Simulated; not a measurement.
# Relaxation around Se on the O site in Al₂O₃

Se on the O site in Al₂O₃, a crystal with space group R3̄c: charge state +1, in a supercell of 80 atoms whose total spin moment was set to 1 μB. The atoms were relaxed with PBEsol.

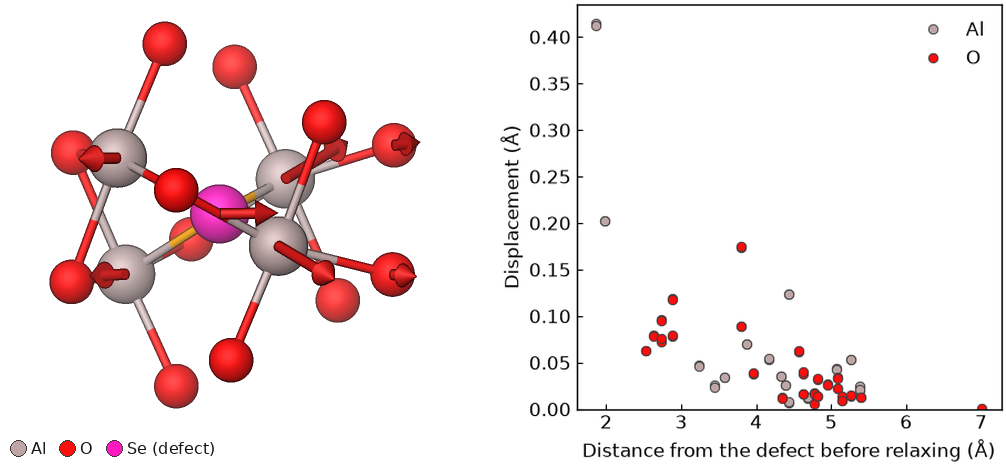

Left: the surroundings of the defect before relaxing, with arrows 4 times as long as the displacements. Right: how far each other atom moves.

The nearest neighbours of the Se atom are four Al. Their distance from it grows from 1.92 to 2.25 Å on average. Se itself leaves the site's centre by 0.22 Å. The largest displacement of another atom is 0.41 Å; beyond 4.8 Å, half the shortest distance between a defect and its periodic image, no atom moves by more than 0.06 Å.

The run (relaxation of atoms, PBEsol, spin-polarised, Al32SeO47, 80 atoms, charge +1, k-mesh 1×1×1, cutoff 420 eV) took 2.5 min on 4 threads of Arm Neoverse V1, shared host.
